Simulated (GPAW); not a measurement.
# Ge K ELNES/XANES of Cu2GeS3 (Cc) from DFT

What does one-electron theory with a core hole give for the Ge K edge of Cu2GeS3 (Cc)?

Calculated with GPAW 26.7.0; X-ray absorption from dipole matrix elements to empty bands, plane-wave PAW LDA.

**1. The starting structure**

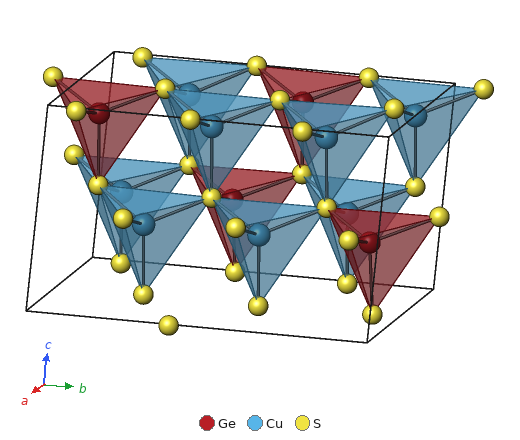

The starting structure, seen slightly off an axis (germanium red, copper blue, sulfur yellow). This picture shows the conventional cell, with its axes. Bonds to atoms that aren't drawn are left out. Some periodic images of atoms are drawn too.

**2. The field without a hole**

A plain self-consistent run shows whether there is a gap, which decides the set-up of the core-hole run.

scf.py

```python
import numpy as np
from ase import Atoms
from ase.parallel import parprint, paropen
from gpaw import GPAW, PW, FermiDirac, Mixer, MixerDif, setup_paths
from gpaw.test import gen
setup_paths.insert(0, '.')
gen('Ge', name='nch1s', xcname='LDA', corehole=(1, 0, 0), write_xml=True)
from gpaw.mpi import world
world.barrier()

atoms = Atoms('Ge2Cu4S6',
    cell=[[3.20889005, -5.60146578, 0],
     [3.20889005, 5.60146578, 0],
     [-2.10433514, 0, 6.08623479]],
    scaled_positions=[[0.72358907, 0.54871882, 0.37919192],
     [0.54871882, 0.72358907, 0.87919192],
     [0.37284027, 0.86894835, 0.36024284],
     [0.03059565, 0.20058297, 0.36002952],
     [0.86894835, 0.37284027, 0.86024284],
     [0.20058297, 0.03059565, 0.86002952],
     [0.41344061, 0.57796992, 0.4935472],
     [0.57796992, 0.41344061, 0.9935472],
     [0.91580379, 0.08466488, 0.98477142],
     [0.08466488, 0.91580379, 0.48477142],
     [0.25028768, 0.74456001, 0.9872171],
     [0.74456001, 0.25028768, 0.4872171]],
    pbc=True)
atoms.calc = calc = GPAW(legacy_gpaw=True, mode=PW(430, force_complex_dtype=True), xc='LDA', setups={0: 'nch1s'},
    kpts={'size': (3, 3, 3), 'gamma': True}, occupations=FermiDirac(0.05),
    charge=0, mixer=Mixer(0.1, 5, 50), maxiter=150,
    convergence={'density': 0.0001, 'eigenstates': 1e-6}, txt='scf.txt')
energy = atoms.get_potential_energy() + calc.get_reference_energy()
ef = calc.get_fermi_level()
out = dict(energy=energy, fermi=ef, forces=atoms.get_forces().tolist())
parprint(f'all-electron energy {energy:.4f} eV, Fermi level {ef:.4f} eV')
ev = np.array([[calc.get_eigenvalues(k, s) for k in range(len(calc.get_ibz_k_points()))] for s in range(calc.get_number_of_spins())])
out['homo'], out['lumo'], out['counts'] = ev[ev < ef].max(), ev[ev > ef].min(), sorted(set((ev < ef).sum((0, 2)).tolist()))
out['filled'] = (ev[:, 0] < ef).sum(1).tolist()
import json
with paropen('out.json', 'w') as f:
    json.dump(out, f)
```

On the command line:

```bash
OMP_NUM_THREADS=1 mpirun -n 4 gpaw python scf.py
```

Numbers of over 12 decimals in the logs are rounded to 6 here.

Log:

```text
Input parameters:
  convergence: {density: 0.0001,
                eigenstates: 1e-06}
  kpts: {gamma: True,
         size: (3, 3, 3)}
  maxiter: 150
  mixer: {backend: pulay,
          beta: 0.1,
          method: separate,
          nmaxold: 5,
          weight: 50}
  mode: {ecut: 430.0,
         force_complex_dtype: True,
         name: pw}
  occupations: {fixmagmom: False,
                name: fermi-dirac,
                width: 0.05}
  setups: {0: nch1s}

Initialize ...

[... PAW data sets ...]

Reference energy: -358787.527282  # eV

Spin-paired calculation

[... convergence settings ...]
Symmetries present (total): 1
  [... symmetry matrices ...]

27 k-points: 3 x 3 x 3 Monkhorst-Pack grid
14 k-points in the irreducible part of the Brillouin zone
       k-points in crystal coordinates                weights
   0:     0.00000000    0.00000000    0.00000000          1/27
   1:     0.00000000    0.00000000    0.33333333          2/27
   2:     0.00000000    0.33333333   -0.33333333          2/27
   3:     0.00000000    0.33333333    0.00000000          2/27
   4:     0.00000000    0.33333333    0.33333333          2/27
   5:     0.33333333   -0.33333333   -0.33333333          2/27
   6:     0.33333333   -0.33333333    0.00000000          2/27
   7:     0.33333333   -0.33333333    0.33333333          2/27
   8:     0.33333333    0.00000000   -0.33333333          2/27
   9:     0.33333333    0.00000000    0.00000000          2/27
          ...
  13:     0.33333333    0.33333333    0.33333333          2/27

Wave functions: Plane wave expansion
  Cutoff energy: 430.000 eV
  Number of coefficients (min, max): 4403, 4452
  Pulay-stress correction: 0.000000 eV/Ang^3 (de/decut=0.000000)
  Using FFTW library
  Wavefunction extrapolation:
    Improved wavefunction reuse through dual PAW basis

Occupation numbers: Fermi-Dirac:
  width: 0.0500  # eV

Eigensolver
   Davidson(niter=2)

Densities:
  Coarse grid: 32*32*32 grid
  Fine grid: 64*64*64 grid
  Total Charge: 0.000000

Density mixing:
  Method: separate
  Backend: pulay
  Linear mixing parameter: 0.1
  old densities: 5
  Width of damping distribution: 1.1
  Damping of long wavelength oscillations: 50

[... Hamiltonian set-up ...]
Number of atoms: 12
Number of atomic orbitals: 68
Number of bands in calculation: 57
Number of valence electrons: 88
Bands to converge: occupied

... initialized

Initializing position-dependent things.

Density initialized from atomic densities
Creating initial wave functions:
  57 bands from LCAO basis set

                 S

               S   Ge
         Cu          S
             S   Cu
                   S  Cu
             Cu
                S   Ge

Atomic positions and initial magnetic moments

Positions:
   0 Ge     3.284749   -0.979530    2.307851    ( 0.0000,  0.0000,  0.0000)
   1 Ge     2.232582    0.979530    5.350968    ( 0.0000,  0.0000,  0.0000)
   2 Cu     3.226691    2.778932    2.192523    ( 0.0000,  0.0000,  0.0000)
   3 Cu    -0.015796    0.952178    2.191224    ( 0.0000,  0.0000,  0.0000)
   4 Cu     2.174524   -2.778932    5.235640    ( 0.0000,  0.0000,  0.0000)
   5 Cu    -1.067964   -0.952178    5.234342    ( 0.0000,  0.0000,  0.0000)
   6 S      2.142739    0.921605    3.003844    ( 0.0000,  0.0000,  0.0000)
   7 S      1.090571   -0.921605    6.046962    ( 0.0000,  0.0000,  0.0000)
   8 S      1.138105   -4.655596    5.993550    ( 0.0000,  0.0000,  0.0000)
   9 S      2.190272    4.655596    2.950433    ( 0.0000,  0.0000,  0.0000)
  10 S      1.114921    2.768650    6.008435    ( 0.0000,  0.0000,  0.0000)
  11 S      2.167089   -2.768650    2.965318    ( 0.0000,  0.0000,  0.0000)

Unit cell:
           periodic     x           y           z      points  spacing
  1. axis:    yes    3.208890   -5.601466    0.000000    32     0.1667
  2. axis:    yes    3.208890    5.601466    0.000000    32     0.1667
  3. axis:    yes   -2.104335    0.000000    6.086235    32     0.1902

  Lengths:   6.455493   6.455493   6.439758
  Angles:   99.348069  99.348069 120.386131

Effective grid spacing dv^(1/3) = 0.1883

iter:   1   -64.196325
iter:   2   -62.506123   -0.83  -1.23
iter:   3   -61.531827   -1.19  -1.26
iter:   4   -61.278470   -2.10  -1.37
iter:   5   -61.134121   -2.15  -1.51
iter:   6   -61.126498   -2.03  -1.78
iter:   7   -61.076524   -2.30  -2.11
iter:   8   -61.065815   -3.11  -2.46
iter:   9   -61.063253c  -4.06  -2.70
iter:  10   -61.063147c  -4.72  -3.13
iter:  11   -61.063091c  -5.72  -3.21
iter:  12   -61.063050c  -5.43  -3.31
iter:  13   -61.063045c  -6.08c -3.47
iter:  14   -61.063035c  -6.49c -3.53
iter:  15   -61.063042c  -6.34c -3.88
iter:  16   -61.063041c  -6.88c -4.15c

Converged after 16 iterations.

Dipole moment: (-8.889586, 0.000000, 22.186631) |e|*Ang

Energy contributions relative to reference atoms: (reference = -358787.527282)

Kinetic:        +24.363156
Potential:      -29.185708
External:        +0.000000
XC:             -56.811946
Entropy (-ST):   -0.005415
Local:           +0.574165
SIC:             +0.000000
--------------------------
Free energy:    -61.065748
Extrapolated:   -61.063041

Showing only first 2 kpts
 Kpt  Band  Eigenvalues  Occupancy
  0    42      5.71375    1.92602
  0    43      5.76796    1.79602
  0    44      5.93891    0.44757
  0    45      6.67532    0.00000

  1    42      5.45166    1.99959
  1    43      5.51291    1.99862
  1    44      6.66263    0.00000
  1    45      6.73703    0.00000

Fermi level: 5.87672

Gap: 0.171 eV
Transition (v -> c):
  (s=0, k=0, n=43, [0.00, 0.00, 0.00]) -> (s=0, k=0, n=44, [0.00, 0.00, 0.00])
No difference between direct/indirect transitions

Forces in eV/Ang:
  0 Ge   -0.04945    0.08328   -0.06628
  1 Ge   -0.04945   -0.08328   -0.06628
  2 Cu    0.01329   -0.00428    0.00141
  3 Cu   -0.01120   -0.01534    0.00335
  4 Cu    0.01329    0.00428    0.00141
  5 Cu   -0.01120    0.01534    0.00335
  6 S    -0.11407    0.21442   -0.17047
  7 S    -0.11407   -0.21442   -0.17047
  8 S     0.34092   -0.00180    0.12164
  9 S     0.34092    0.00180    0.12164
 10 S    -0.17890    0.31246    0.11268
 11 S    -0.17890   -0.31246    0.11268
Scalar-relativistic atomic LDA calculation for Ge (Germanium, Z=32)
Core hole in 1s state (1s occupation: 2.0)
600 radial gridpoints.
|------------------------------------------------|
|------------------------------------------------|
[... the atom generator's iteration count ...]

Energy contributions:
-------------------------
Kinetic:    +2131.696277
XC:           -76.507741
Potential:  -4150.554705
-------------------------
Total:      -2095.366170

state      eigenvalue         ekin         rmax
-----------------------------------------------
1s^2.0 :  -401.842866   515.090131        0.031
2s^2.0 :   -50.305902    98.964053        0.176
2p^6.0 :   -44.029760    96.564637        0.141
3s^2.0 :    -6.161413    22.614711        0.543
3p^6.0 :    -4.240727    20.252387        0.543
3d^10.0:    -1.086330    14.971427        0.502
4s^2.0 :    -0.438785     2.517022        1.731
4p^2.0 :    -0.148734     1.354017        2.197
-----------------------------------------------
(units: Bohr and Hartree)

Generating PAW setup
Kinetic energy of the core from tauc = 2147.271331
Cutoffs:
rc(s)=1.900
rc(p)=1.900
rc(d)=1.900
rc(vbar)=1.710
rc(comp)=1.900
rc(nct)=1.900

Kinetic energy of the core states: 2123.954199
Charge: 0.0
Core electrons: 28.0
Valence electrons: 4.0
Pseudo-core charge: 2.362372
Shape function alpha=2.770
Pseudo-electron charge 6.607509
state    eigenvalue         norm
--------------------------------
4s(2) :    -0.438785     1.111852
*s    :     0.561215
4p(2) :    -0.148734     1.010717
*p    :     0.851266
*d    :     0.000000
--------------------------------

Diagonalizing with gridspacing h=0.050

state   all-electron     PAW
-------------------------------
4s:      -0.438785    -0.439067
4p:      -0.148734    -0.148919
*d:                    0.033272
*f:                    0.068661
-------------------------------
all-electron energy -358848.5903 eV, Fermi level 5.8767 eV
```

It took 23 s on 4 MPI ranks of Intel Xeon Platinum 8488C (Sapphire Rapids), shared host; peak memory 0.26 GiB.

The mesh shows a gap of only 0.17 eV, so the system is treated as a metal and the core electron is put at the Fermi level (neutral cell).

**3. Reference energy of the cell**

The photon energy needs a difference of total energies, so the cell and mesh of the coming hole run are first run without a hole.

This run holds the same structure in another cell (a 6.455 → 6.418 Å, b 6.455 → 6.440 Å, c 6.440 → 6.455 Å, β 99.3 → 60.2°, γ 120.4 → 109.1°).

scf.py

```python
import numpy as np
from ase import Atoms
from ase.parallel import parprint, paropen
from gpaw import GPAW, PW, FermiDirac, Mixer, MixerDif, setup_paths
from gpaw.test import gen
setup_paths.insert(0, '.')
gen('Ge', name='nch1s', xcname='LDA', corehole=(1, 0, 0), write_xml=True)
from gpaw.mpi import world
world.barrier()

atoms = Atoms('Ge2Cu4S6',
    cell=[[6.4177801, 0, 0],
     [-2.10433514, 0, 6.08623479],
     [3.20889005, -5.60146578, 0]],
    scaled_positions=[[0.54871882, 0.37919192, 0.17487025],
     [0.72358907, 0.87919192, 0.82512975],
     [0.86894835, 0.36024284, 0.50389192],
     [0.20058297, 0.36002952, 0.83001268],
     [0.37284027, 0.86024284, 0.49610808],
     [0.03059565, 0.86002952, 0.16998732],
     [0.57796992, 0.4935472, 0.83547069],
     [0.41344061, 0.9935472, 0.16452931],
     [0.08466488, 0.98477142, 0.83113891],
     [0.91580379, 0.48477142, 0.16886109],
     [0.74456001, 0.9872171, 0.50572767],
     [0.25028768, 0.4872171, 0.49427233]],
    pbc=True)
atoms.calc = calc = GPAW(legacy_gpaw=True, mode=PW(430, force_complex_dtype=True), xc='LDA', setups={0: 'nch1s'},
    kpts={'size': (3, 3, 3), 'gamma': True}, occupations=FermiDirac(0.1),
    charge=0, mixer=Mixer(0.1, 5, 50), maxiter=150,
    convergence={'density': 0.0001, 'eigenstates': 1e-6}, txt='scf.txt')
energy = atoms.get_potential_energy() + calc.get_reference_energy()
ef = calc.get_fermi_level()
out = dict(energy=energy, fermi=ef, forces=atoms.get_forces().tolist())
parprint(f'all-electron energy {energy:.4f} eV, Fermi level {ef:.4f} eV')
ev = np.array([[calc.get_eigenvalues(k, s) for k in range(len(calc.get_ibz_k_points()))] for s in range(calc.get_number_of_spins())])
out['homo'], out['lumo'], out['counts'] = ev[ev < ef].max(), ev[ev > ef].min(), sorted(set((ev < ef).sum((0, 2)).tolist()))
out['filled'] = (ev[:, 0] < ef).sum(1).tolist()
import json
with paropen('out.json', 'w') as f:
    json.dump(out, f)
```

Log:

```text
Input parameters:
  convergence: {density: 0.0001,
                eigenstates: 1e-06}
  kpts: {gamma: True,
         size: (3, 3, 3)}
  maxiter: 150
  mixer: {backend: pulay,
          beta: 0.1,
          method: separate,
          nmaxold: 5,
          weight: 50}
  mode: {ecut: 430.0,
         force_complex_dtype: True,
         name: pw}
  occupations: {fixmagmom: False,
                name: fermi-dirac,
[...]
4s(2) :    -0.438785     1.111852
*s    :     0.561215
4p(2) :    -0.148734     1.010717
*p    :     0.851266
*d    :     0.000000
--------------------------------

Diagonalizing with gridspacing h=0.050

state   all-electron     PAW
-------------------------------
4s:      -0.438785    -0.439067
4p:      -0.148734    -0.148919
*d:                    0.033272
*f:                    0.068661
-------------------------------
all-electron energy -358848.5886 eV, Fermi level 5.9478 eV
[key lines of the parts left out:]
Converged after 16 iterations.
Dipole moment: (-8.889579, 0.000000, 22.185208) |e|*Ang
Free energy:    -61.075044
Fermi level: 5.94779
```

The job ended after 21 s (4 MPI ranks; peak memory 0.26 GiB; 83 s of CPU time).

Reference energy: -358848.589 eV with the cores included.

[end of part 1 of 2]

[Banner, clock and machine lines of the logs are left out without a mark of their own.]

[Logs are printed without paths, hosts, clocks, repeated set-up lines and the standing remarks that a program may print on its own settings, such as how far it seeks lower states.]

[Hosts, paths, dates, database ids (printed as entryN), source tags and the programs' standing remarks are cut or masked in the printed files.]

[Lists of maxima count a maximum above −3 eV only where it reaches 4 % of the highest in the window and stands out from its surroundings by 2 % of it (1.5 % where it reaches 55 %); shoulders and weaker maxima are passed over, and of the rest the first, up to two pre-edge ones and the few strongest are named.]
